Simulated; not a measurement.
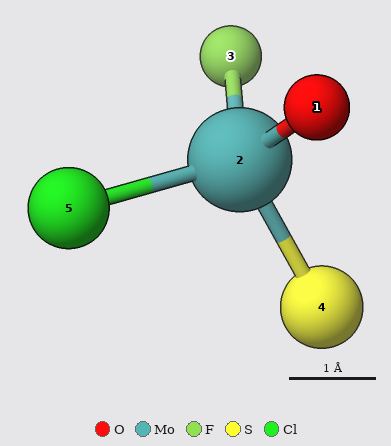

*The structure as given in the input (ball-and-stick view, seen at a tilt; atoms are numbered from 1 in the order of the input). Sticks mark near contacts.*

MoSClOF: molecular dynamics (part 1 of 2)

The run: molecular dynamics of MoSClOF, SMILES [O]=[Mo]([F])(=[S])[Cl]. Method and program: RKS PBE/def2-SVP.

The geometry comes from this level: PBE0-D4/def2-TZVP. Figures and captions count atoms from 1; the log counts them from 0 in places.

## Input
```yaml
crystal:
  periodic: [false, false, false]
  atoms:
    - {symbol: O, position_ang: [-0.347007, -0.113161, 1.675848]}
    - {symbol: Mo, position_ang: [0.061410, -0.067882, 0.068905]}
    - {symbol: F, position_ang: [1.596931, -1.027251, -0.225438]}
    - {symbol: S, position_ang: [-1.519790, -0.932393, -0.997736]}
    - {symbol: Cl, position_ang: [0.258356, 2.067087, -0.563078]}
basis:
  gaussian: {orbitals: def2-SVP}
hamiltonian: {xc: {name: PBE}}
md: {timestep: 0.5 fs, n_steps: 30, ensemble: nve, temperature: 1000, initial_velocities: maxwell_boltzmann, seed: 293}
```

Run as:
```bash
dft run in.yaml --threads 4 --pin off --events-out ev --progress --plain --max-ram 10444MiB
```

## The program's output
```
Functional definition: PBE
  name "PBE"
  cite "Perdew, Burke & Ernzerhof, Phys. Rev. Lett. 77, 3865 (1996) doi:10.1103/PhysRevLett.77.3865"
  parent pbe
  parameter kappa = 0.804
  parameter beta = 0.06672455060314922
  exchange = pbe_x(kappa = kappa, mu = beta*pi^2/3)
  correlation = pbe_c(beta = beta)
994 factors; their error is unknown
mean field evaluation 1: about -29950.1874 eV, gradient 7.0e1 eV
mean field evaluation 2: about -29757.9358 eV, gradient 2.5e2 eV
mean field evaluation 4: about -29940.0524 eV, gradient 8.9e1 eV
mean field evaluation 8: about -29959.0103 eV, gradient 3.1e0 eV
mean field evaluation 16: about -29958.9812 eV, gradient 9.0e-3 eV
mean field -29958.98121339 eV, -1100.9722526654 hartree, gradient 2.2e-5 eV, S^2 0.000000; 0 other end points of the search recorded, 0 dependent functions left out
the calculation of the forces begins
reference -29958.98128032 eV, -1100.9722551248 hartree; 32, 32 occupied and 63, 63 virtual orbitals, 994 factors
md step     0: t =     0.00 fs  T =  1000.0 K  F+E_penalty+E_count = -29958.98121339 eV  E_kin = 0.387780 eV  conserved = -29958.59343340 eV  (32 SCF iters)
these checks for a lower state are left out or cut short: starts, cluster_reference, orbital_swaps, neighbouring_geometries, increment
994 factors; their error is unknown
mean field -29958.97812177 eV, -1100.9721390504 hartree, gradient 2.2e-5 eV, S^2 0.000000; 0 other end points of the search recorded, 0 dependent functions left out
the calculation of the forces begins
reference -29958.97818869 eV, -1100.9721415096 hartree; 32, 32 occupied and 63, 63 virtual orbitals, 994 factors
md step     1: t =     0.50 fs  T =   992.1 K  F+E_penalty+E_count = -29958.97812177 eV  E_kin = 0.384699 eV  conserved = -29958.59342283 eV  (34 SCF iters)
[... from here on the SCF iterations and repeated set-up lines of each step are left out, up to the last step ...]
md step     2: t =     1.00 fs  T =   982.6 K  F+E_penalty+E_count = -29958.97443080 eV  E_kin = 0.381019 eV  conserved = -29958.59341163 eV  (34 SCF iters)
md step     3: t =     1.50 fs  T =   972.0 K  F+E_penalty+E_count = -29958.97031668 eV  E_kin = 0.376916 eV  conserved = -29958.59340037 eV  (34 SCF iters)
md step     4: t =     2.00 fs  T =   960.8 K  F+E_penalty+E_count = -29958.96595619 eV  E_kin = 0.372567 eV  conserved = -29958.59338967 eV  (34 SCF iters)
md step     5: t =     2.50 fs  T =   949.3 K  F+E_penalty+E_count = -29958.96151710 eV  E_kin = 0.368137 eV  conserved = -29958.59338010 eV  (34 SCF iters)
md step     6: t =     3.00 fs  T =   938.1 K  F+E_penalty+E_count = -29958.95714882 eV  E_kin = 0.363777 eV  conserved = -29958.59337197 eV  (34 SCF iters)
md step     7: t =     3.50 fs  T =   927.4 K  F+E_penalty+E_count = -29958.95297511 eV  E_kin = 0.359609 eV  conserved = -29958.59336625 eV  (34 SCF iters)
md step     8: t =     4.00 fs  T =   917.3 K  F+E_penalty+E_count = -29958.94908624 eV  E_kin = 0.355723 eV  conserved = -29958.59336328 eV  (34 SCF iters)
md step     9: t =     4.50 fs  T =   908.2 K  F+E_penalty+E_count = -29958.94553408 eV  E_kin = 0.352172 eV  conserved = -29958.59336248 eV  (34 SCF iters)
md step    10: t =     5.00 fs  T =   899.9 K  F+E_penalty+E_count = -29958.94233173 eV  E_kin = 0.348968 eV  conserved = -29958.59336419 eV  (34 SCF iters)
md step    11: t =     5.50 fs  T =   892.5 K  F+E_penalty+E_count = -29958.93945232 eV  E_kin = 0.346084 eV  conserved = -29958.59336827 eV  (34 SCF iters)
md step    12: t =     6.00 fs  T =   885.7 K  F+E_penalty+E_count = -29958.93683229 eV  E_kin = 0.343458 eV  conserved = -29958.59337464 eV  (34 SCF iters)
md step    13: t =     6.50 fs  T =   879.3 K  F+E_penalty+E_count = -29958.93437544 eV  E_kin = 0.340993 eV  conserved = -29958.59338238 eV  (34 SCF iters)
md step    14: t =     7.00 fs  T =   873.1 K  F+E_penalty+E_count = -29958.93196110 eV  E_kin = 0.338570 eV  conserved = -29958.59339116 eV  (34 SCF iters)
md step    15: t =     7.50 fs  T =   866.6 K  F+E_penalty+E_count = -29958.92945139 eV  E_kin = 0.336051 eV  conserved = -29958.59340043 eV  (34 SCF iters)
md step    16: t =     8.00 fs  T =   859.5 K  F+E_penalty+E_count = -29958.92670027 eV  E_kin = 0.333291 eV  conserved = -29958.59340962 eV  (34 SCF iters)
md step    17: t =     8.50 fs  T =   851.4 K  F+E_penalty+E_count = -29958.92356257 eV  E_kin = 0.330144 eV  conserved = -29958.59341819 eV  (34 SCF iters)
md step    18: t =     9.00 fs  T =   841.9 K  F+E_penalty+E_count = -29958.91990246 eV  E_kin = 0.326477 eV  conserved = -29958.59342551 eV  (33 SCF iters)
md step    19: t =     9.50 fs  T =   830.8 K  F+E_penalty+E_count = -29958.91560159 eV  E_kin = 0.322170 eV  conserved = -29958.59343143 eV  (34 SCF iters)
md step    20: t =    10.00 fs  T =   817.8 K  F+E_penalty+E_count = -29958.91056475 eV  E_kin = 0.317129 eV  conserved = -29958.59343553 eV  (34 SCF iters)
md step    21: t =    10.50 fs  T =   802.7 K  F+E_penalty+E_count = -29958.90472524 eV  E_kin = 0.311288 eV  conserved = -29958.59343760 eV  (34 SCF iters)
md step    22: t =    11.00 fs  T =   785.5 K  F+E_penalty+E_count = -29958.89804782 eV  E_kin = 0.304610 eV  conserved = -29958.59343752 eV  (34 SCF iters)
md step    23: t =    11.50 fs  T =   766.1 K  F+E_penalty+E_count = -29958.89053050 eV  E_kin = 0.297095 eV  conserved = -29958.59343539 eV  (34 SCF iters)
md step    24: t =    12.00 fs  T =   744.7 K  F+E_penalty+E_count = -29958.88220410 eV  E_kin = 0.288773 eV  conserved = -29958.59343127 eV  (34 SCF iters)
md step    25: t =    12.50 fs  T =   721.3 K  F+E_penalty+E_count = -29958.87313096 eV  E_kin = 0.279706 eV  conserved = -29958.59342534 eV  (34 SCF iters)
md step    26: t =    13.00 fs  T =   696.2 K  F+E_penalty+E_count = -29958.86340202 eV  E_kin = 0.269984 eV  conserved = -29958.59341772 eV  (34 SCF iters)
md step    27: t =    13.50 fs  T =   669.8 K  F+E_penalty+E_count = -29958.85313361 eV  E_kin = 0.259725 eV  conserved = -29958.59340895 eV  (34 SCF iters)
md step    28: t =    14.00 fs  T =   642.3 K  F+E_penalty+E_count = -29958.84246226 eV  E_kin = 0.249063 eV  conserved = -29958.59339921 eV  (35 SCF iters)
md step    29: t =    14.50 fs  T =   614.1 K  F+E_penalty+E_count = -29958.83154031 eV  E_kin = 0.238151 eV  conserved = -29958.59338883 eV  (35 SCF iters)
these checks for a lower state are left out or cut short: starts, cluster_reference, orbital_swaps, neighbouring_geometries, increment
994 factors; their error is unknown
mean field evaluation 256: about -29958.8205 eV, gradient 2.4e-5 eV
mean field -29958.82053069 eV, -1100.9663476850 hartree, gradient 2.4e-5 eV, S^2 0.000000; 0 other end points of the search recorded, 0 dependent functions left out
the calculation of the forces begins
reference -29958.82059758 eV, -1100.9663501430 hartree; 32, 32 occupied and 63, 63 virtual orbitals, 994 factors
994 factors; their error is unknown
mean field -29958.82053069 eV, -1100.9663476850 hartree, gradient 2.4e-5 eV, S^2 0.000000; 1 other end points of the search recorded, 0 dependent functions left out
the calculation of the forces begins
reference -29958.82059758 eV, -1100.9663501430 hartree; 32, 32 occupied and 63, 63 virtual orbitals, 994 factors
md step    30: t =    15.00 fs  T =   585.8 K  F+E_penalty+E_count = -29958.82053069 eV  E_kin = 0.227153 eV  conserved = -29958.59337814 eV  (32 SCF iters)
```

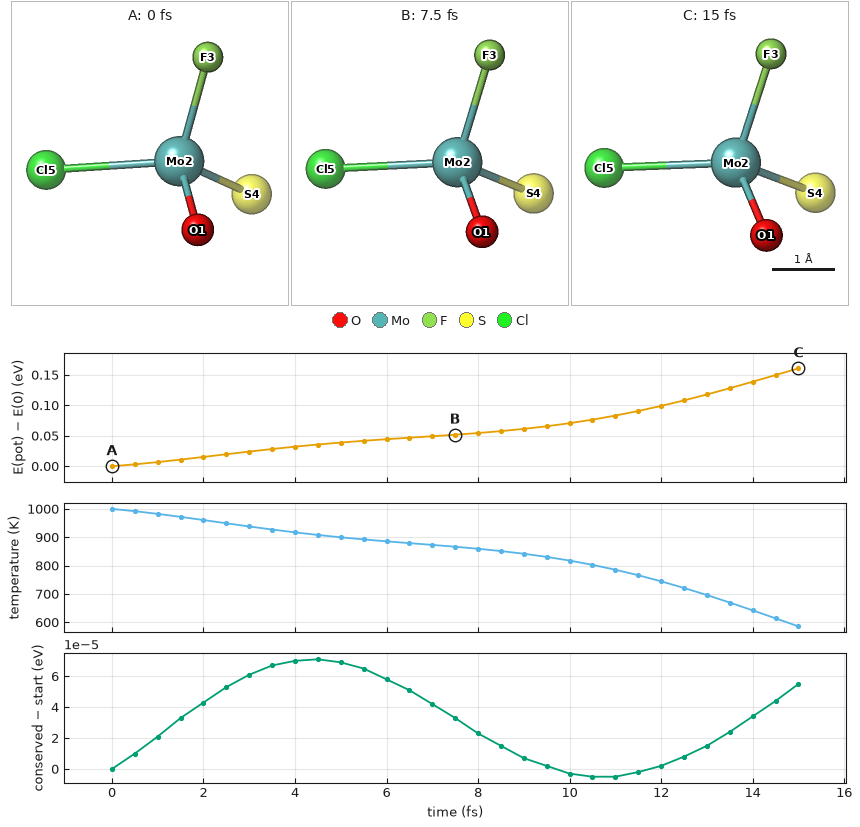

*Frames of the molecular dynamics (ball-and-stick, seen at a tilt) above the curves, on which the letters mark them.*

The trajectory kept here has 31 frames over 15 fs. The temperature starts at 1000 K, ranges from 586 to 1000 K and averages 756 K over the second half. The potential energy ends 0.161 eV above its first value. The conserved quantity stays within 7.6e-05 eV. After an unweighted best fit of the last frame on the first, the root-mean-square displacement is 0.09 Å.

```
Total energy: -29958.82059758 eV, -1100.9663501430 hartree
Atom 0 at    -0.474867    -0.226543     1.698132 Å, force     0.929217     0.660512    -0.948727 eV/Å
Atom 1 at     0.068654    -0.017390     0.089329 Å, force    -0.481226    -3.006169     0.651812 eV/Å
Atom 2 at     1.580866    -1.094448    -0.332771 Å, force    -0.808347     0.894742     0.524744 eV/Å
Atom 3 at    -1.504377    -1.003250    -0.979606 Å, force     0.359614     0.553331    -0.107342 eV/Å
Atom 4 at     0.291124     2.081687    -0.587290 Å, force     0.000741     0.897584    -0.120486 eV/Å
Dipole moment:     0.059548     0.216648    -0.114279 e Å
```

## Trajectory as extended XYZ (Å, eV, eV/Å), 31 frames, from step=0 to step=30
```
5
Properties=species:S:1:pos:R:3:forces:R:3 step=0 time_fs=0.0 energy=-29958.98121 temperature=1000.0
O    -0.3470   -0.1132    1.6758   -0.3814  -0.0610   1.4611
Mo    0.0614   -0.0679    0.0689    0.6487   0.2770  -0.7140
F     1.5969   -1.0273   -0.2254    0.4748  -0.3256  -0.0803
S    -1.5198   -0.9324   -0.9977   -0.7889  -0.4483  -0.5121
Cl    0.2584    2.0671   -0.5631    0.0468   0.5580  -0.1547
5
Properties=species:S:1:pos:R:3:forces:R:3 step=1 time_fs=0.5 energy=-29958.97812 temperature=992.1
O    -0.3507   -0.1171    1.6727   -0.4081  -0.0517   1.6366
Mo    0.0614   -0.0658    0.0701    0.7176   0.1524  -0.9190
F     1.5967   -1.0299   -0.2293    0.4082  -0.2716  -0.0548
S    -1.5188   -0.9346   -0.9967   -0.7644  -0.4233  -0.5057
Cl    0.2594    2.0668   -0.5637    0.0467   0.5942  -0.1570
5
Properties=species:S:1:pos:R:3:forces:R:3 step=2 time_fs=1.0 energy=-29958.97443 temperature=982.6
O    -0.3544   -0.1211    1.6699   -0.4314  -0.0427   1.7961
Mo    0.0613   -0.0638    0.0712    0.7813   0.0267  -1.1096
F     1.5964   -1.0325   -0.2332    0.3411  -0.2168  -0.0291
S    -1.5179   -0.9369   -0.9957   -0.7374  -0.3969  -0.4982
Cl    0.2605    2.0665   -0.5644    0.0465   0.6297  -0.1592
5
Properties=species:S:1:pos:R:3:forces:R:3 step=3 time_fs=1.5 energy=-29958.97032 temperature=972.0
O    -0.3583   -0.1251    1.6673   -0.4506  -0.0339   1.9373
Mo    0.0613   -0.0617    0.0724    0.8387  -0.0998  -1.2832
F     1.5963   -1.0352   -0.2371    0.2738  -0.1616  -0.0032
S    -1.5171   -0.9392   -0.9948   -0.7081  -0.3690  -0.4896
Cl    0.2615    2.0662   -0.5650    0.0462   0.6643  -0.1614
5
Properties=species:S:1:pos:R:3:forces:R:3 step=4 time_fs=2.0 energy=-29958.96596 temperature=960.8
O    -0.3621   -0.1291    1.6650   -0.4649  -0.0248   2.0579
Mo    0.0613   -0.0597    0.0735    0.8890  -0.2271  -1.4373
F     1.5961   -1.0379   -0.2410    0.2066  -0.1061   0.0228
S    -1.5163   -0.9415   -0.9938   -0.6765  -0.3398  -0.4799
Cl    0.2626    2.0660   -0.5657    0.0459   0.6978  -0.1634
5
Properties=species:S:1:pos:R:3:forces:R:3 step=5 time_fs=2.5 energy=-29958.96152 temperature=949.3
O    -0.3661   -0.1332    1.6631   -0.4738  -0.0154   2.1560
Mo    0.0614   -0.0576    0.0745    0.9312  -0.3548  -1.5701
F     1.5960   -1.0406   -0.2449    0.1400  -0.0506   0.0487
S    -1.5155   -0.9439   -0.9930   -0.6429  -0.3094  -0.4693
Cl    0.2637    2.0659   -0.5664    0.0455   0.7302  -0.1654
5
Properties=species:S:1:pos:R:3:forces:R:3 step=6 time_fs=3.0 energy=-29958.95715 temperature=938.1
O    -0.3701   -0.1372    1.6614   -0.4766  -0.0052   2.2301
Mo    0.0614   -0.0556    0.0755    0.9647  -0.4829  -1.6796
F     1.5959   -1.0433   -0.2488    0.0741   0.0047   0.0745
S    -1.5148   -0.9462   -0.9921   -0.6073  -0.2778  -0.4579
Cl    0.2647    2.0657   -0.5671    0.0450   0.7612  -0.1672
5
Properties=species:S:1:pos:R:3:forces:R:3 step=7 time_fs=3.5 energy=-29958.95298 temperature=927.4
O    -0.3742   -0.1412    1.6601   -0.4728   0.0059   2.2791
Mo    0.0615   -0.0535    0.0765    0.9889  -0.6113  -1.7647
F     1.5958   -1.0461   -0.2527    0.0093   0.0596   0.1001
S    -1.5141   -0.9486   -0.9913   -0.5699  -0.2451  -0.4456
Cl    0.2658    2.0657   -0.5678    0.0445   0.7908  -0.1689
```

The run behind this (5 atoms in its input) took 32 s (wall time) on 4 threads of Arm Neoverse V1. The host was shared with other jobs. The program was a development build.
